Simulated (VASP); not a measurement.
# LaMnO3: magnetic orders

Aim: compare collinear orders of LaMnO3. The start is a cell from a database of measured crystal structures.

Calculated with VASP 6.6.1; PBE, DFT+U (Mn d 4 eV), spin-polarised, from parallel moments; plane waves and PAW (La, Mn_pv, O), in the first sound run; inputs show where later runs differ.

**1. The starting structure**

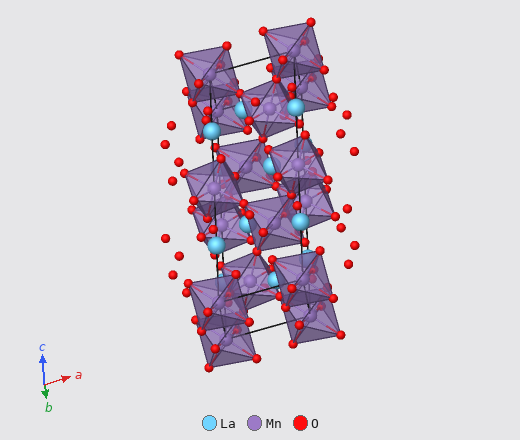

The cell as given, from a free direction (lanthanum blue, manganese light purple, oxygen red). This picture shows the conventional cell, with its axes. Some periodic images of atoms are drawn too.

**2. Magnetic order, 10 atoms, start order ferro**

Each run starts from other signs of the moments at the same geometry and cutoff; gentle mixing helps it keep them. Any wave vector in a name is a fraction of the reciprocal vectors of the first cell as typed.

Input file INCAR:

```
SYSTEM = LaMnO3
PREC = Normal
ENCUT = 480
EDIFF = 1E-06
NELM = 150
ISMEAR = -1
SIGMA = 0.05
LREAL = .FALSE.
ALGO = Normal
GGA = PE
NBANDS = 52
ISPIN = 2
MAGMOM = 0 0 4.5 4.5 0 0 0 0 0 0
LDAU = .TRUE.
LDAUTYPE = 2
LDAUL = -1 2 -1
LDAUU = 0 4 0
LDAUJ = 0 0 0
LDAUPRINT = 1
LASPH = .TRUE.
LMAXMIX = 6
AMIX = 0.2
BMIX = 1E-04
AMIX_MAG = 0.8
BMIX_MAG = 1E-04
LORBIT = 11
LWAVE = .FALSE.
LCHARG = .TRUE.
KPAR = 4
```

Input file POSCAR:

```
LaMnO3
1.0
    2.7504000000      1.5879441804      4.4253333333
   -2.7504000000      1.5879441804      4.4253333333
    0.0000000000     -3.1758883608      4.4253333333
La Mn O
2 2 6
Direct
    0.7500000000      0.7500000000      0.7500000000
    0.2500000000      0.2500000000      0.2500000000
    0.0000000000      0.0000000000      0.0000000000
    0.5000000000      0.5000000000      0.5000000000
    0.8067000000      0.6933000000      0.2500000000
    0.2500000000      0.8067000000      0.6933000000
    0.6933000000      0.2500000000      0.8067000000
    0.1933000000      0.3067000000      0.7500000000
    0.7500000000      0.1933000000      0.3067000000
    0.3067000000      0.7500000000      0.1933000000
```

Input file KPOINTS:

```
Automatic mesh
0
Gamma
8 8 8
0 0 0
```

Potentials, in the order of the species: La, Mn_pv and O (PBE family, release 64).

On the command line:

```console
$ mpirun -np 4 vasp_std
```

The program printed:

```text
[banner, memory and clock lines left out]
running    4 mpi-ranks, on    1 nodes
 distrk:  each k-point on    1 cores,    4 groups
 distr:  one band on    1 cores,    1 groups

 POSCAR found type information on POSCAR LaMnO
 POSCAR found :  3 types and      10 ions
 LDA part: xc-table for (Slater+PW92), standard interpolation
 POSCAR, INCAR and KPOINTS ok, starting setup
 FFT: planning ... GRIDC
 FFT: planning ... GRID_SOFT
 FFT: planning ... GRID
 WAVECAR not read
 entering main loop
       N       E                     dE             d eps       ncg     rms          rms(c)
DAV:   1     0.108375755854E+04    0.10838E+04   -0.36679E+04 16672   0.242E+03
DAV:   2     0.224191461977E+03   -0.85957E+03   -0.80343E+03 14488   0.532E+02
DAV:   3    -0.405268509247E+02   -0.26472E+03   -0.25467E+03 18900   0.244E+02
DAV:   4    -0.874913470523E+02   -0.46964E+02   -0.45543E+02 23132   0.100E+02
DAV:   5    -0.918666102163E+02   -0.43753E+01   -0.41521E+01 25268   0.297E+01    0.396E+01
DAV:   6    -0.793546678359E+02    0.12512E+02   -0.59003E+01 19360   0.444E+01    0.262E+01
DAV:   7    -0.795399204292E+02   -0.18525E+00   -0.22574E+01 24976   0.266E+01    0.238E+01
DAV:   8    -0.795743949270E+02   -0.34474E-01   -0.15763E+00 22136   0.859E+00    0.180E+01
DAV:   9    -0.795606592092E+02    0.13736E-01   -0.19809E-01 24540   0.386E+00    0.960E+00
DAV:  10    -0.795455574230E+02    0.15102E-01   -0.17005E-01 20480   0.319E+00    0.734E-01
DAV:  11    -0.795519153543E+02   -0.63579E-02   -0.21125E-02 24116   0.117E+00    0.319E-01
DAV:  12    -0.795519634567E+02   -0.48102E-04   -0.76969E-03 20544   0.483E-01    0.128E-01
DAV:  13    -0.795518827222E+02    0.80735E-04   -0.79461E-04 25048   0.212E-01    0.883E-02
DAV:  14    -0.795519011851E+02   -0.18463E-04   -0.15810E-04 21752   0.875E-02    0.368E-02
DAV:  15    -0.795519025460E+02   -0.13609E-05   -0.22762E-05 21616   0.294E-02    0.127E-02
DAV:  16    -0.795519010643E+02    0.14817E-05   -0.35508E-06 14040   0.190E-02    0.121E-02
DAV:  17    -0.795519002566E+02    0.80773E-06   -0.21396E-06 11024   0.131E-02
   1 F= -.79551900E+02 E0= -.79547962E+02  d E =-.787565E-02  mag=     8.0000
```

Wall time 95 s (4 MPI ranks of Intel Xeon 6975P-C (Granite Rapids), shared host); peak memory 2.3 GiB.

Lines that name or quote the potential files are left out of all logs, and their timing lines are given in words.

From OUTCAR (step 2):

```text
ion  position               nearest neighbor table
   1  0.750  0.750  0.750-   8 2.44   9 2.44  10 2.44   7 2.74   6 2.74   7 2.74   6 2.74   5 2.74
                             5 2.74   4 3.32   3 3.32   3 3.36   4 3.36   3 3.36   4 3.36   3 3.36
   2  0.250  0.250  0.250-   5 2.44   6 2.44   7 2.44   9 2.74  10 2.74  10 2.74   9 2.74   8 2.74
                             8 2.74   4 3.32   3 3.32   4 3.36   3 3.36   4 3.36   3 3.36   4 3.36
   3  0.000  0.000  0.000-   7 1.96  10 1.96   9 1.96   6 1.96   5 1.96   8 1.96   1 3.32   2 3.32
                             1 3.36   1 3.36   2 3.36   2 3.36   1 3.36   2 3.36
   4  0.500  0.500  0.500-   6 1.96   9 1.96   7 1.96  10 1.96   5 1.96   8 1.96   1 3.32   2 3.32
                             2 3.36   2 3.36   1 3.36   1 3.36   2 3.36   1 3.36
   5  0.807  0.693  0.250-   3 1.96   4 1.96   2 2.44   1 2.74   1 2.74
   6  0.250  0.807  0.693-   4 1.96   3 1.96   2 2.44   1 2.74   1 2.74
   7  0.693  0.250  0.807-   3 1.96   4 1.96   2 2.44   1 2.74   1 2.74
   8  0.193  0.307  0.750-   3 1.96   4 1.96   1 2.44   2 2.74   2 2.74
   9  0.750  0.193  0.307-   4 1.96   3 1.96   1 2.44   2 2.74   2 2.74
  10  0.307  0.750  0.193-   3 1.96   4 1.96   1 2.44   2 2.74   2 2.74

  LATTYP: Found a trigonal (rhomboedric) cell.
 ALAT       =     5.4470030284
 COS(alpha) =     0.4900747930

 Subroutine GETGRP returns: Found 12 space group operations
 (whereof  6 operations were pure point group operations)

The static configuration has the point symmetry S_6 .
 The point group associated with its full space group is D_3d.

 Found     65 irreducible k-points:

   k-points           NKPTS =     65   k-points in BZ     NKDIM =     65   number of bands    NBANDS=     52

   dimension x,y,z NGX =    30 NGY =   30 NGZ =   30
   dimension x,y,z NGXF=    60 NGYF=   60 NGZF=   60

   ENCUT  =  480.0 eV  35.28 Ry    5.94 a.u.   9.73  9.73  9.73*2*pi/ulx,y,z

   NELECT =      84.0000    total number of electrons

 k-points in reciprocal lattice and weights: Automatic mesh
   0.00000000  0.00000000  0.00000000       0.002
   0.12500000  0.00000000  0.00000000       0.012
   0.25000000  0.00000000  0.00000000       0.012
   0.37500000  0.00000000  0.00000000       0.012
   0.50000000  0.00000000  0.00000000       0.006
   0.12500000  0.12500000  0.00000000       0.012
   0.25000000  0.12500000  0.00000000       0.023
   0.37500000  0.12500000 -0.00000000       0.023
   0.50000000  0.12500000 -0.00000000       0.023
[...]
-0.37500000  0.50000000  0.37500000       0.012
   0.50000000  0.50000000  0.50000000       0.002

atom =   3  type =  2  l = 2

 onsite density matrix

spin component  1

  0.8913  0.0587 -0.0000  0.0673  0.0000
  0.0587  0.8361  0.0000 -0.0000  0.0673
 -0.0000  0.0000  0.9555 -0.0000  0.0000
  0.0673 -0.0000 -0.0000  0.8361 -0.0587
  0.0000  0.0673  0.0000 -0.0587  0.8913

spin component  2

  0.1038 -0.0328 -0.0000 -0.0561  0.0000
 -0.0328  0.1454 -0.0000 -0.0000 -0.0561
 -0.0000 -0.0000  0.0568  0.0000  0.0000
 -0.0561 -0.0000  0.0000  0.1454  0.0328
  0.0000 -0.0561  0.0000  0.0328  0.1038

 occupancies and eigenvectors

  o =  0.0564  v =  0.0000  0.0000  0.0000  0.0000  0.0000 -0.6968  0.0003 -0.0000 -0.5897  0.4084      0.0000  0.0000  0.0000  0.0000  0.0000  0.0000  0.0000  0.0000  0.0000  0.0000
  o =  0.0564  v =  0.0000  0.0000  0.0000  0.0000  0.0000  0.4084  0.5897 -0.0000  0.0003  0.6968      0.0000  0.0000  0.0000  0.0000  0.0000  0.0000  0.0000  0.0000  0.0000  0.0000
  o =  0.0568  v =  0.0000  0.0000  0.0000  0.0000  0.0000  0.0000  0.0000  1.0000 -0.0000  0.0000      0.0000  0.0000  0.0000  0.0000  0.0000  0.0000  0.0000  0.0000  0.0000  0.0000
  o =  0.1928  v =  0.0000  0.0000  0.0000  0.0000  0.0000 -0.5089  0.0000  0.0000  0.8077  0.2979      0.0000  0.0000  0.0000  0.0000  0.0000  0.0000  0.0000  0.0000  0.0000  0.0000
  o =  0.1928  v =  0.0000  0.0000  0.0000  0.0000  0.0000  0.2979 -0.8077  0.0000  0.0000  0.5089      0.0000  0.0000  0.0000  0.0000  0.0000  0.0000  0.0000  0.0000  0.0000  0.0000
  o =  0.7702  v =  0.4471 -0.0000  0.0000 -0.8048 -0.3903  0.0000  0.0000  0.0000  0.0000  0.0000      0.0000  0.0000  0.0000  0.0000  0.0000  0.0000  0.0000  0.0000  0.0000  0.0000
  o =  0.7702  v =  0.3903 -0.8048 -0.0000  0.0000  0.4471  0.0000  0.0000  0.0000  0.0000  0.0000      0.0000  0.0000  0.0000  0.0000  0.0000  0.0000  0.0000  0.0000  0.0000  0.0000
  o =  0.9555  v =  0.0000 -0.0000  1.0000  0.0000 -0.0000  0.0000  0.0000  0.0000  0.0000  0.0000      0.0000  0.0000  0.0000  0.0000  0.0000  0.0000  0.0000  0.0000  0.0000  0.0000
  o =  0.9571  v =  0.6063  0.0000 -0.0000  0.5935 -0.5293  0.0000  0.0000  0.0000  0.0000  0.0000      0.0000  0.0000  0.0000  0.0000  0.0000  0.0000  0.0000  0.0000  0.0000  0.0000
  o =  0.9571  v =  0.5293  0.5935  0.0000 -0.0000  0.6063  0.0000  0.0000  0.0000  0.0000  0.0000      0.0000  0.0000  0.0000  0.0000  0.0000  0.0000  0.0000  0.0000  0.0000  0.0000

atom =   4  type =  2  l = 2

 onsite density matrix

spin component  1

  0.8913 -0.0587 -0.0000  0.0673 -0.0000
 -0.0587  0.8361  0.0000  0.0000  0.0673
 -0.0000  0.0000  0.9555  0.0000  0.0000
  0.0673  0.0000  0.0000  0.8361  0.0587
 -0.0000  0.0673  0.0000  0.0587  0.8913

spin component  2

  0.1038  0.0328  0.0000 -0.0561 -0.0000
  0.0328  0.1454 -0.0000  0.0000 -0.0561
  0.0000 -0.0000  0.0568 -0.0000  0.0000
 -0.0561  0.0000 -0.0000  0.1454 -0.0328
 -0.0000 -0.0561  0.0000 -0.0328  0.1038

 occupancies and eigenvectors

  o =  0.0564  v =  0.0000  0.0000  0.0000  0.0000  0.0000 -0.6971  0.0002  0.0000 -0.5897 -0.4078      0.0000  0.0000  0.0000  0.0000  0.0000  0.0000  0.0000  0.0000  0.0000  0.0000
  o =  0.0564  v =  0.0000  0.0000  0.0000  0.0000  0.0000  0.4078 -0.5897  0.0000 -0.0002 -0.6971      0.0000  0.0000  0.0000  0.0000  0.0000  0.0000  0.0000  0.0000  0.0000  0.0000
  o =  0.0568  v =  0.0000  0.0000  0.0000  0.0000  0.0000 -0.0000  0.0000  1.0000  0.0000  0.0000      0.0000  0.0000  0.0000  0.0000  0.0000  0.0000  0.0000  0.0000  0.0000  0.0000
  o =  0.1928  v =  0.0000  0.0000  0.0000  0.0000  0.0000 -0.5089 -0.0000 -0.0000  0.8077 -0.2979      0.0000  0.0000  0.0000  0.0000  0.0000  0.0000  0.0000  0.0000  0.0000  0.0000
  o =  0.1928  v =  0.0000  0.0000  0.0000  0.0000  0.0000  0.2979  0.8077 -0.0000  0.0000 -0.5089      0.0000  0.0000  0.0000  0.0000  0.0000  0.0000  0.0000  0.0000  0.0000  0.0000
  o =  0.7702  v = -0.4471 -0.0000  0.0000  0.8048 -0.3903  0.0000  0.0000  0.0000  0.0000  0.0000      0.0000  0.0000  0.0000  0.0000  0.0000  0.0000  0.0000  0.0000  0.0000  0.0000
  o =  0.7702  v = -0.3903 -0.8048 -0.0000 -0.0000  0.4471  0.0000  0.0000  0.0000  0.0000  0.0000      0.0000  0.0000  0.0000  0.0000  0.0000  0.0000  0.0000  0.0000  0.0000  0.0000
  o =  0.9555  v = -0.0000 -0.0000  1.0000 -0.0000 -0.0000  0.0000  0.0000  0.0000  0.0000  0.0000      0.0000  0.0000  0.0000  0.0000  0.0000  0.0000  0.0000  0.0000  0.0000  0.0000
  o =  0.9571  v = -0.6063 -0.0000 -0.0000 -0.5935 -0.5293  0.0000  0.0000  0.0000  0.0000  0.0000      0.0000  0.0000  0.0000  0.0000  0.0000  0.0000  0.0000  0.0000  0.0000  0.0000
  o =  0.9571  v = -0.5293  0.5935  0.0000 -0.0000  0.6063  0.0000  0.0000  0.0000  0.0000  0.0000      0.0000  0.0000  0.0000  0.0000  0.0000  0.0000  0.0000  0.0000  0.0000  0.0000

 average (electrostatic) potential at core
       1 -94.4521       2 -94.4521       3 -66.2133       4 -66.2133       5 -66.4002
       6 -66.4002       7 -66.4002       8 -66.4002       9 -66.4002      10 -66.4002

 E-fermi :   9.2957

 spin component 1
 k-point     1 :       0.0000    0.0000    0.0000
  band No.  band energies     occupation
    ...
     42       6.8124      1.00000
     43       7.0018      1.00000
     44       7.1253      1.00000
     45       7.4807      1.00000
     46       7.4807      1.00000
     47      11.1503      0.00000
     48      11.1503      0.00000
     49      11.3673      0.00000
     50      11.3673      0.00000
     51      11.8107      0.00000
    ...

 k-point     2 :       0.1250    0.0000    0.0000
  band No.  band energies     occupation
    ...
     42       6.9588      1.00000
     43       7.0610      1.00000
     44       7.0866      1.00000
     45       7.6120      1.00000
     46       7.6814      1.00000
     47      10.9936      0.00000
     48      10.9941      0.00000
     49      11.4399      0.00000
     50      11.4442      0.00000
     51      11.8057      0.00000
    ...

 k-point     3 :       0.2500    0.0000    0.0000
  band No.  band energies     occupation
    ...
     42       6.8485      1.00000
     43       6.9316      1.00000
     44       7.0139      1.00000
     45       8.0884      1.00000
     46       8.2037      1.00000
     47      10.5949      0.00000
     48      10.6117      0.00000
     49      11.5898      0.00000
     50      11.6079      0.00000
     51      11.7923      0.00000
    ...

 k-point     4 :       0.3750    0.0000    0.0000
  band No.  band energies     occupation
    ...
     42       6.6444      1.00000
     43       6.7959      1.00000
     44       6.8633      1.00000
     45       8.7316      0.99999
     46       8.8356      0.99990
     47      10.0514      0.00000
     48      10.0966      0.00000
     49      11.6843      0.00000
     50      11.7265      0.00000
     51      11.7743      0.00000
    ...

 k-point     5 :       0.5000    0.0000    0.0000
  band No.  band energies     occupation
    ...
     40       6.3110      1.00000
     41       6.5444      1.00000
     42       6.5444      1.00000
     43       6.7397      1.00000
     44       6.7397      1.00000
     45       9.3884      0.13539
     46       9.3884      0.13539
     47       9.5102      0.01352
     48       9.5102      0.01352
     49      11.7309      0.00000
    ...

 k-point     6 :       0.1250    0.1250    0.0000
  band No.  band energies     occupation
    ...
     42       6.8946      1.00000
     43       7.0311      1.00000
     44       7.0484      1.00000
     45       7.4231      1.00000
     46       7.8874      1.00000
     47      10.7586      0.00000
     48      11.1456      0.00000
     49      11.4592      0.00000
     50      11.4642      0.00000
     51      11.7974      0.00000
    ...

  Total        8.4915404      8.4915404      7.8849881     -0.0000000      0.0000000      0.0000000
  in kB      117.3191023    117.3191024    108.9389777     -0.0000000      0.0000000      0.0000000
  external PRESSURE =     114.5257275 kB  Pullay stress =       0.0000000 kB

  energy-cutoff  :      480.00
  volume of cell :      115.97
      direct lattice vectors                 reciprocal lattice vectors
     2.750400000  1.587944180  4.425333333     0.181791739  0.104957510  0.075323893
    -2.750400000  1.587944180  4.425333333    -0.181791739  0.104957510  0.075323893
     0.000000000 -3.175888361  4.425333333     0.000000000 -0.209915019  0.075323893

 POSITION                                       TOTAL-FORCE (eV/Angst)
 -----------------------------------------------------------------------------------
      0.00000      0.00000      9.95700         0.000000      0.000000      0.000000
      0.00000      0.00000      3.31900         0.000000      0.000000      0.000000
      0.00000      0.00000      0.00000         0.000000      0.000000      0.000000
      0.00000      0.00000      6.63800         0.000000     -0.000000      0.000000
      0.31190      1.58794      7.74433         0.220209      0.000000     -0.000000
     -1.53115     -0.52386      7.74433        -0.110105      0.190707      0.000000
      1.21925     -1.06408      7.74433        -0.110105     -0.190707      0.000000
     -0.31190     -1.58794      5.53167        -0.220209     -0.000000     -0.000000
      1.53115      0.52386      5.53167         0.110105     -0.190707      0.000000
     -1.21925      1.06408      5.53167         0.110105      0.190707      0.000000
 -----------------------------------------------------------------------------------
    total drift:                               -0.000000      0.000000      0.000000

  FREE ENERGIE OF THE ION-ELECTRON SYSTEM (eV)
  ---------------------------------------------------
  free  energy   TOTEN  =       -79.5519002566 eV

  energy  without entropy=      -79.5440246109  energy(sigma->0) =      -79.54796243

 total charge
# of ion       s       p       d       f       tot
--------------------------------------------------
    1        2.010   5.703   0.582   0.216   8.511
    2        2.010   5.703   0.582   0.216   8.511
    3        0.309   6.380   4.935   0.000  11.625
    4        0.309   6.380   4.935   0.000  11.625
    5        1.570   3.484   0.000   0.000   5.054
    6        1.570   3.484   0.000   0.000   5.054
    7        1.570   3.484   0.000   0.000   5.054
    8        1.570   3.484   0.000   0.000   5.054
    9        1.570   3.484   0.000   0.000   5.054
   10        1.570   3.484   0.000   0.000   5.054
--------------------------------------------------
tot         14.056  45.072  11.035   0.432  70.595

 magnetization (x)
# of ion       s       p       d       f       tot
--------------------------------------------------
    1        0.001   0.001   0.014   0.008   0.024
    2        0.001   0.001   0.014   0.008   0.024
    3        0.024   0.034   3.849   0.000   3.908
    4        0.024   0.034   3.849   0.000   3.908
    5        0.007  -0.024   0.000   0.000  -0.017
    6        0.007  -0.024   0.000   0.000  -0.017
    7        0.007  -0.024   0.000   0.000  -0.017
    8        0.007  -0.024   0.000   0.000  -0.017
    9        0.007  -0.024   0.000   0.000  -0.017
   10        0.007  -0.024   0.000   0.000  -0.017
--------------------------------------------------
tot          0.090  -0.074   7.728   0.017   7.761

[... 6 further parts left out ...]
```

The magnetic state follows from one typed start and may not be the lowest.

Numbers from this step:

* electronic cycles: 17
* electrons: 84
* free energy (TOTEN): -79.5519 eV
* energy at zero smearing: -79.5480 eV
* Fermi energy: 9.296 eV
* moment of the cell, from the last line of the log: 8 μB
* metallic: yes

Spin moment in the PAW sphere by atom:

| atom | spin moment in the PAW sphere (μB) |
| --- | --- |
| La1 | 0.02 |
| La2 | 0.02 |
| Mn3 | 3.91 |
| Mn4 | 3.91 |
| O5 | -0.02 |
| O6 | -0.02 |
| O7 | -0.02 |
| O8 | -0.02 |
| O9 | -0.02 |
| O10 | -0.02 |

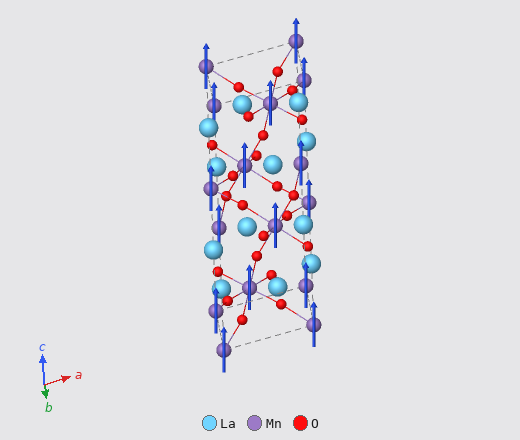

Spin moment in the PAW sphere as arrows, the longest 3.91 μB. Up and down stand for the sign. Arrows give size and sign along the axis of quantisation, drawn up and down the page. Bonds to atoms that aren't drawn are left out. Some periodic images of atoms are drawn too.

Force by atom:

| atom | x (eV/Å) | y (eV/Å) | z (eV/Å) | size |
| --- | --- | --- | --- | --- |
| La1 | 0.000 | 0.000 | 0.000 | 0.000 |
| La2 | 0.000 | 0.000 | 0.000 | 0.000 |
| Mn3 | 0.000 | 0.000 | 0.000 | 0.000 |
| Mn4 | 0.000 | 0.000 | 0.000 | 0.000 |
| O5 | 0.220 | 0.000 | 0.000 | 0.220 |
| O6 | -0.110 | 0.191 | 0.000 | 0.220 |
| O7 | -0.110 | -0.191 | 0.000 | 0.220 |
| O8 | -0.220 | 0.000 | 0.000 | 0.220 |
| O9 | 0.110 | -0.191 | 0.000 | 0.220 |
| O10 | 0.110 | 0.191 | 0.000 | 0.220 |

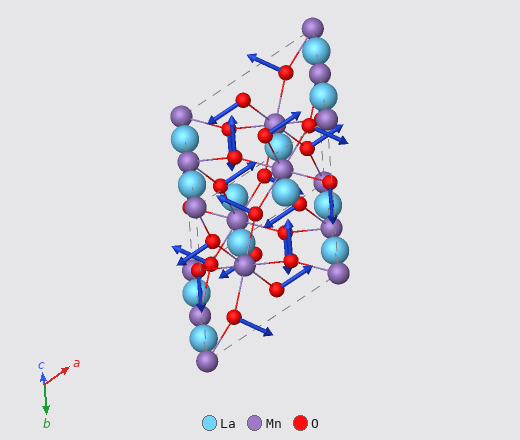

Force as arrows, the longest 0.220 eV/Å. Bonds to atoms that aren't drawn are left out. Some periodic images of atoms are drawn too.

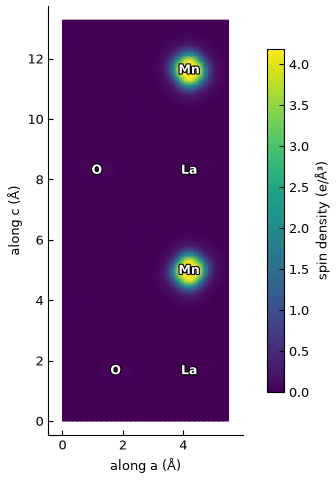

Spin density in the ac plane of the conventional cell at fractional y = 0.000, with atoms of La and Mn and O within 0.2 Å of it. The map starts off the cell's origin, so that atoms lie inside it.

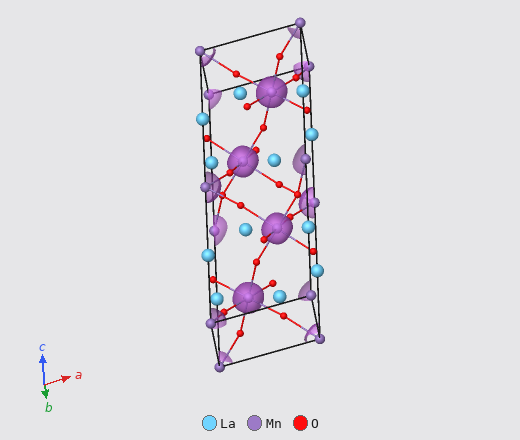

Surface of spin density = 0.63 e/Å³, which holds about 70 % of the integral of its size. Bonds to atoms that aren't drawn are left out.

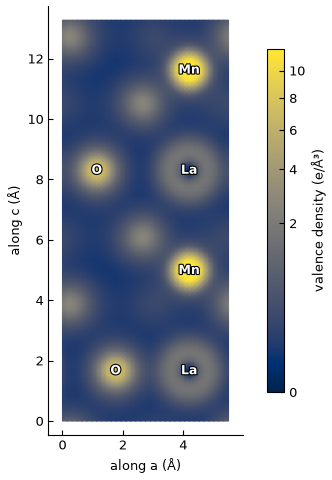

Valence density in the ac plane of the conventional cell at fractional y = 0.000, with atoms of La and Mn and O within 0.2 Å of it. It is the smooth field of the valence electrons, not physical close to the nuclei. The map starts off the cell's origin, so that atoms lie inside it. The colour scale is stretched toward low values.

The largest moment at the end is 3.91 μB, and the moments of the cell sum to 8.00 μB.

[end of part 1 of 3]

[Lines on the potential files, build, host, timing and source positions are cut from VASP's logs without a mark.]

[Logs are printed without paths, hosts, clocks, repeated set-up lines and the standing remarks that a program may print on its own settings, such as how far it seeks lower states.]

[Hosts, paths, dates, database ids (printed as entryN), source tags and the programs' standing remarks are cut or masked in the printed files.]

[Runs that stopped without an error message from VASP are left out.]

[In band tables of VASP the shares of atoms and orbitals are scaled to a sum of 1 inside the atoms' spheres.]
